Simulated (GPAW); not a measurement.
**How the form of the self-energy moves the gap of Mg2Si (Fm-3m)**

Aim: compare treatments of exchange, screening and correlation for the gap of Mg2Si (Fm-3m).

Program: GPAW 26.7.0. Level of theory: PBE and many-body steps on it, plane waves. Results are calculated unless marked as measured.

## (1) The structure

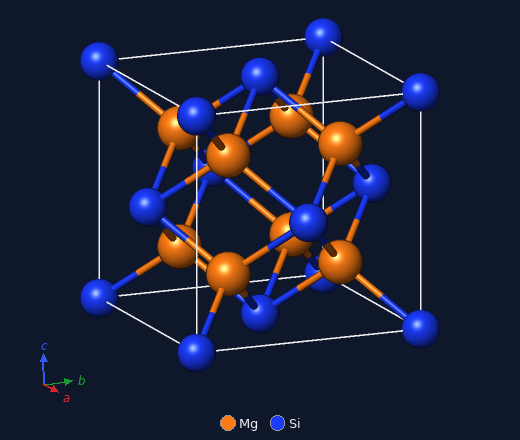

The starting structure, seen slightly off an axis (magnesium orange, silicon blue). This picture shows the conventional cell, with its axes. Some periodic images of atoms are drawn too.

Coordinates:

```xyz
3
Lattice="0.0000 3.1750 3.1750 3.1750 0.0000 3.1750 3.1750 3.1750 0.0000" Properties=species:S:1:pos:R:3 pbc="T T T"
Mg    1.5875    1.5875    1.5875
Mg    4.7625    4.7625    4.7625
Si    0.0000    0.0000    0.0000
```

The cell and positions come from the Crystallography Open Database and are kept as given unless a step says otherwise.

## (2) Empty states on the mesh, 4×4×4 mesh, 277 bands

This step: GPAW 26.7.0; DFT, PBE, plane waves, PAW.

The sums over transitions need many empty states on a uniform mesh; this step solves for them.

File run.py:

```python
import json
import numpy as np
from gpaw.mpi import world
from gpaw import GPAW

calc = GPAW('gs.gpw').fixed_density(kpts={'size': (4, 4, 4), 'gamma': True},
    parallel={'domain': 1, 'band': 1},
    txt='nscf.txt')
calc.diagonalize_full_hamiltonian(nbands=277)
calc.write('full.gpw', mode='all')
res = {}
kpts = calc.get_ibz_k_points()
res['kpts'] = kpts
res['eigenvalues'] = [calc.get_eigenvalues(kpt=k) for k in range(len(kpts))]
res['n_electrons'] = calc.get_number_of_electrons()

if world.rank == 0:
    with open('result.json', 'w') as f:
        json.dump(res, f, default=lambda x: x.tolist())
```

Command:

```bash
$ mpirun -n 8 gpaw python run.py
```

Numbers of over 12 decimals in the logs are rounded to 6 here.

The program printed:

```text
Diagonalizing LCAO Hamiltonian
Converting LCAO to pw mode
convergence criteria:
- Maximum integral of absolute [eigenst]ate change: 4e-08 eV^2 / valence electron
maximum number of iterations: 100

SCF iterations
|iter     |     time |      energy | eigst |  dens |
|iter:   1|  |             | +0.91 |       |
|iter:   2|  |             | -1.02 |       |
|iter:   3|  |             | -2.07 |       |
|iter:   4|  |             | -3.40 |       |
|iter:   5|  |             | -4.28 |       |
|iter:   6|  |             | -5.48 |       |
|iter:   7|  |             | -6.32 |       |
|iter:   8|  |             | -7.47c|       |
SCF steps: 8
  __  _  _
 | _ |_)|_||  |
 |__||  | ||/\| - 26.7.0

Input parameters:
  mode=PW(ecut=450.000000),
  convergence={'density': 1e-06, 'bands': -3},
  gpts=array([24, 24, 24]),
  kpts=MonkhorstPack(size=(4, 4, 4), gamma=True),
  maxiter=100,
  nbands=19,
  occupations=Occupations(name='fermi-dirac', width=0.001, fixmagmom=False),
  parallel={'domain': 1, 'band': 1},
  xc=XC(name='PBE')
Matrix size: 1411x1411
# Writing to full.gpw (mode='all')
  [... matrices ...]

timing:  # [seconds]
  Total: 2.953  # ━━━━━━━━━━━━━━━━━━━━━━━━━━━━━━━━━━━━━━━━━━━━━━━━━━━━━━━━━━━
```

Run time: 8.8 s. Hardware: 8 MPI ranks of Intel Xeon Platinum 8259CL at 2.50GHz (Skylake/Cascade Lake), shared host; peak memory 2.3 GiB.

This step gave:

```yaml
gap: 0.2040 eV
k_of_the_valence_top: 0, 0, 0
k_of_the_conduction_bottom: 0.5, 0.5, 0
least_direct_gap: 1.883 eV
k_points_computed: 8
lowest_point_of_the_top_converged_band_above_the_valence_top: 138.2261 eV
```

On this mesh the gap is 0.204 eV.

## (3) G0W0, Godby-Needs plasmon pole

Now the one-shot GW correction: screening in the RPA, then the self-energy of the levels asked for.

This step: G0W0 with a vertex from the rALDA kernel on PBE, plane waves, PAW.

File run.py:

```python
import json
import numpy as np
from gpaw.mpi import world
from gpaw.response.g0w0 import G0W0

gw = G0W0('full.gpw',
    filename='gw',
    kpts=[0, 5],
    bands=(10, 14),
    ecut=150,
    nbands=267,
    integrate_gamma='WS',
    ppa=True,
    xc='rALDA',
    fxc_mode=None,
    fxc_modes=['GWP', 'GWS', 'GWG'],
    do_GW_too=True)
gw.calculate()
res = {mode: {k: v for k, v in r.items() if k != 'sigma_eskwn'}
       for mode, r in gw.all_results.items()}

if world.rank == 0:
    with open('result.json', 'w') as f:
        json.dump(res, f, default=lambda x: x.tolist())
```

Command:

```bash
$ mpirun -n 8 gpaw python run.py
```

The program printed:

```text
Using integrator: PointIntegrator
FrequencyGridDescriptor(from 0.000+0.000j to 0.000+27.211j eV, 2 points)
Nonperiodic BCs:  [False False False]
Using integrator: PointIntegrator
FrequencyGridDescriptor(from 0.000+0.000j to 0.000+27.211j eV, 2 points)
Nonperiodic BCs:  [False False False]
  ___  _ _ _
 |   || | | |
 | | || | | |
 |__ ||_____|
 |___|

BZ k-points: Symmetries present (total): 48

  [... matrices ...]
64 k-points: 4 x 4 x 4 Monkhorst-Pack grid + [1/8,1/8,1/8]
8 k-points in the irreducible part of the Brillouin zone
       k-points in crystal coordinates                weights
   0:     0.00000000    0.00000000    0.00000000          1/64
   1:     0.25000000    0.25000000    0.00000000          6/64
   2:     0.25000000    0.25000000    0.25000000          8/64
   3:     0.50000000    0.25000000   -0.25000000          6/64
   4:     0.50000000    0.25000000    0.25000000         12/64
   5:     0.50000000    0.50000000    0.00000000          3/64
   6:     0.50000000    0.50000000    0.25000000         24/64
   7:     0.50000000    0.50000000    0.50000000          4/64

Distributing spins, k-points and bands (1 x 2 x 4) over 8 processes
Number of blocks: 1

Quasi particle states:
k-points (IBZ indices): [0, 5]
Band range: (10, 14)
  [... matrices ...]
Computational parameters:
Plane wave cut-off: 150 eV
Number of bands: 267
Coulomb cutoff: None
Broadening: 0.1 eV

fxc modes: GW, GWG, GWP, GWS
Kernel: rALDA
Using Godby-Needs plasmon-pole approximation:
  Fitting energy: i*E0, E0 = 1.000 Hartree
Summing all q:

Calculating screened Coulomb potential
No Coulomb truncation
FrequencyGridDescriptor(from 0.000+0.000j to 0.000+27.211j eV, 2 points)
Removing empty qpoint cache files...

Calculating chi0 body with:
    Ground state adapter containing:
    Number of spins: 1
    Number of kpoints: 64
    Number of irreducible kpoints: 8
    Number of completely occupied states: 12
    Number of partially occupied states: 12
    Occupied states memory: 2.53125 M / cpu

    Linear response parametrization:
    q_c: [0.0, 0.0, 0.0]
    Number of frequency points: 2
    Planewave cutoff: 150.0
    Number of bands: 267
    Number of planewaves: 283
    Broadening (eta): 1e-06
    comm.size: 8
    kncomm.size: 8
    blockcomm.size: 1

    Memory estimate of potentially large arrays:
        chi0_wGG: 2.444122 M / cpu
Integrating chi0 body.

Symmetries of q_c:
    Direct symmetries (Uq -> q): 48
    Indirect symmetries (TUq -> q): 0
In total 48 allowed symmetries.

  [... matrices ...]
8 groups of equivalent kpoints. 87.5% reduction.

Integral kind: response function
Integrating chi0 head and wings.

Symmetries of q_c:
    Direct symmetries (Uq -> q): 48
    Indirect symmetries (TUq -> q): 0
In total 48 allowed symmetries.

  [... matrices ...]
8 groups of equivalent kpoints. 87.5% reduction.

Integral kind: response function wings
Calculating rALDA kernel at 150.0 eV cutoff
q point 0 complete
q point 1 complete
q point 2 complete
q point 3 complete
q point 4 complete
q point 5 complete
q point 6 complete
q point 7 complete

Calculating chi0 body with:
    Ground state adapter containing:
    Number of spins: 1
    Number of kpoints: 64
[... the further q-points ...]

Results:
f:      Occupation numbers
eps:     KS-eigenvalues [eV]
vxc:     KS vxc [eV]
exx:     Exact exchange [eV]
sigma:   Self-energies [eV]
dsigma:  Self-energy derivatives
Z:       Renormalization factors
qp:      QP-energies [eV]

k-point 0 (0): (0.000, 0.000, 0.000)                GWP
band       f     eps     vxc     exx   sigma  dsigma       Z      qp
                                                                  GWP
  10   1.000   4.109 -11.334 -12.532   0.301  -0.347   0.742   3.443
  11   1.000   4.109 -11.334 -12.532   0.301  -0.347   0.742   3.443
  12   0.000   5.991 -11.117  -7.024  -4.379  -0.329   0.752   5.777
  13   0.000   6.677  -9.855  -5.880  -4.186  -0.321   0.757   6.518
                                                                  GWS
  10   1.000   4.109 -11.334 -12.532   1.129  -0.286   0.778   4.055
  11   1.000   4.109 -11.334 -12.532   1.129  -0.286   0.778   4.055
[...]
GWG
[...]
GW
[...]
k-point 1 (5): (0.500, 0.500, 0.000)                GWP
band       f     eps     vxc     exx   sigma  dsigma       Z      qp
                                                                  GWP
[...]
GWS
[...]
GWG
[...]
GW
[...]
11   1.000   2.166 -10.687 -12.832   1.299  -0.342   0.745   1.537
  12   0.000   4.313  -8.128  -4.841  -3.511  -0.284   0.779   4.139
  13   0.000   4.524  -9.799  -6.324  -3.506  -0.295   0.772   4.500
```

Elapsed: 9.3 min, on 8 MPI ranks; peak memory 9.7 GiB.

This step gave:

```yaml
gap_with_the_vertex_in_the_polarisability: 0.5634 eV
gap_with_the_vertex_in_the_self_energy: 0.6443 eV
gap_with_the_vertex_in_both: 0.6046 eV
g0w0_gap_on_the_points_computed: 0.6013 eV
least_direct_g0w0_gap_on_the_computed_points: 2.408 eV
z_at_the_valence_top: 0.7567
z_at_the_conduction_bottom: 0.7789
starting_gap_on_the_mesh: 0.2040 eV
k_of_the_valence_top: 0, 0, 0
k_of_the_conduction_bottom: 0.5, 0.5, 0
```

The gap on the mesh goes from 0.20 eV to 0.60 eV, a correction of +0.40 eV.

## (4) G0W0 with rALDA vertex

Changes to run.py since step 3:

```diff
@@ -9,4 +9,4 @@
     bands=(10, 14),
-    ecut=150,
-    nbands=267,
+    ecut=90,
+    nbands=124,
     integrate_gamma='WS',
@@ -14,5 +14,3 @@
     xc='rALDA',
-    fxc_mode=None,
-    fxc_modes=['GWP', 'GWS', 'GWG'],
-    do_GW_too=True)
+    fxc_mode='GWG')
 gw.calculate()
```

Command:

```bash
$ mpirun -n 8 gpaw python run.py
```

The program printed:

```text
Using integrator: PointIntegrator
FrequencyGridDescriptor(from 0.000+0.000j to 0.000+27.211j eV, 2 points)
Nonperiodic BCs:  [False False False]
Using integrator: PointIntegrator
FrequencyGridDescriptor(from 0.000+0.000j to 0.000+27.211j eV, 2 points)
Nonperiodic BCs:  [False False False]
  ___  _ _ _
 |   || | | |
 | | || | | |
 |__ ||_____|
 |___|

BZ k-points: Symmetries present (total): 48

  [... matrices ...]
64 k-points: 4 x 4 x 4 Monkhorst-Pack grid + [1/8,1/8,1/8]
8 k-points in the irreducible part of the Brillouin zone
       k-points in crystal coordinates                weights
   0:     0.00000000    0.00000000    0.00000000          1/64
   1:     0.25000000    0.25000000    0.00000000          6/64
   2:     0.25000000    0.25000000    0.25000000          8/64
[...]
6:     0.50000000    0.50000000    0.25000000         24/64
   7:     0.50000000    0.50000000    0.50000000          4/64

Distributing spins, k-points and bands (1 x 2 x 4) over 8 processes
Number of blocks: 1

Quasi particle states:
k-points (IBZ indices): [0, 5]
Band range: (10, 14)
  [... matrices ...]
Computational parameters:
Plane wave cut-off: 90 eV
Number of bands: 124
Coulomb cutoff: None
Broadening: 0.1 eV

fxc modes: GWG
Kernel: rALDA
Using Godby-Needs plasmon-pole approximation:
  Fitting energy: i*E0, E0 = 1.000 Hartree
Summing all q:

Calculating screened Coulomb potential
No Coulomb truncation
FrequencyGridDescriptor(from 0.000+0.000j to 0.000+27.211j eV, 2 points)
Removing empty qpoint cache files...

Calculating chi0 body with:
    Ground state adapter containing:
    Number of spins: 1
    Number of kpoints: 64
    Number of irreducible kpoints: 8
    Number of completely occupied states: 12
    Number of partially occupied states: 12
[...]
q_c: [0.0, 0.0, 0.0]
    Number of frequency points: 2
    Planewave cutoff: 90.0
    Number of bands: 124
    Number of planewaves: 137
    Broadening (eta): 1e-06
    comm.size: 8
    kncomm.size: 8
    blockcomm.size: 1

    Memory estimate of potentially large arrays:
        chi0_wGG: 0.572784 M / cpu
Integrating chi0 body.

Symmetries of q_c:
    Direct symmetries (Uq -> q): 48
    Indirect symmetries (TUq -> q): 0
In total 48 allowed symmetries.

  [... matrices ...]
8 groups of equivalent kpoints. 87.5% reduction.

Integral kind: response function
Integrating chi0 head and wings.

Symmetries of q_c:
    Direct symmetries (Uq -> q): 48
    Indirect symmetries (TUq -> q): 0
In total 48 allowed symmetries.

  [... matrices ...]
8 groups of equivalent kpoints. 87.5% reduction.

Integral kind: response function wings
Calculating rALDA kernel at 90.0 eV cutoff
q point 0 complete
q point 1 complete
q point 2 complete
[...]
q point 6 complete
q point 7 complete

Calculating chi0 body with:
    Ground state adapter containing:
    Number of spins: 1
    Number of kpoints: 64
[... the further q-points ...]

Results:
f:      Occupation numbers
eps:     KS-eigenvalues [eV]
vxc:     KS vxc [eV]
exx:     Exact exchange [eV]
sigma:   Self-energies [eV]
dsigma:  Self-energy derivatives
Z:       Renormalization factors
qp:      QP-energies [eV]

k-point 0 (0): (0.000, 0.000, 0.000)                GWG
band       f     eps     vxc     exx   sigma  dsigma       Z      qp
                                                                  GWG
  10   1.000   4.109 -11.334 -12.532   1.098  -0.305   0.766   4.032
  11   1.000   4.109 -11.334 -12.532   1.098  -0.305   0.766   4.032
  12   0.000   5.991 -11.117  -7.024  -3.539  -0.285   0.778   6.423
[...]
k-point 1 (5): (0.500, 0.500, 0.000)                GWG
band       f     eps     vxc     exx   sigma  dsigma       Z      qp
                                                                  GWG
[...]
12   0.000   4.313  -8.128  -4.841  -2.895  -0.262   0.792   4.624
  13   0.000   4.524  -9.799  -6.324  -2.921  -0.277   0.783   4.958
```

Run time: 1.7 min. Hardware: 8 MPI ranks; peak memory 5.2 GiB.

Numbers from this step:

* quasiparticle gap on the points computed: 0.5918 eV
* least direct quasiparticle gap on the computed points: 2.392 eV
* Z at the valence top: 0.7665
* Z at the conduction bottom: 0.7924
* starting gap on the mesh: 0.2040 eV
* k of the valence top: 0, 0, 0
* k of the conduction bottom: 0.5, 0.5, 0

Against G0W0 in GPAW (4×4×4 mesh, 267 bands, screening to 150 eV, Godby-Needs plasmon pole), the gap moves by −0.010 eV.

## (5) Side by side

Times are wall times on 8 MPI ranks of Intel Xeon Platinum 8259CL at 2.50GHz (Skylake/Cascade Lake), shared host, good to a factor of about two.

```tsv
run	mesh	bands	screening cutoff (eV)	DFT gap (eV)	gap on the mesh (eV)	direct (eV)	time
G0W0, Godby-Needs plasmon pole	4×4×4	267	150	0.204	0.601	2.408	9.3 min
G0W0 with rALDA vertex	4×4×4	124	90	0.204	0.592	2.392	1.7 min
```

## (6) Results

```json
{"G0W0, Godby-Needs plasmon pole": "0.601 eV", "G0W0 with rALDA vertex": "0.592 eV", "known limits": "not at the basis limit; coarse k mesh"}
```

G0W0 with rALDA vertex: −0.010 eV against G0W0, Godby-Needs plasmon pole, at other bands or cutoff, so not like for like. With the rALDA kernel as a vertex the gap is 0.56 eV (in the polarisability), 0.64 eV (in the self-energy) and 0.60 eV (in both), against 0.60 eV without. Bands and cutoff are finite, so the gap is not at the basis limit. The miss can reach some tenths of an eV and take either sign; the mesh is an error of its own. These stock PAW sets were not made for GW. In the G0W0 runs levels were corrected at 2 k points alone, so a gap called «on the mesh» is the least over those, and an edge elsewhere would be missed. The 4×4×4 mesh is coarse for this cell, which bears on the long-range parts of exchange and screening.

[Paths, hosts, dates, memory and timing lines, banners, echoed tables and standing remarks are left out of the program output.]

[Logs are printed without paths, hosts, clocks, repeated set-up lines and the standing remarks that a program may print on its own settings, such as how far it seeks lower states.]

[Runs of the session that timed out or met a known fault of the program may be left out.]

[Hosts, paths, dates, database ids (printed as entryN), source tags and the programs' standing remarks are cut or masked in the printed files.]
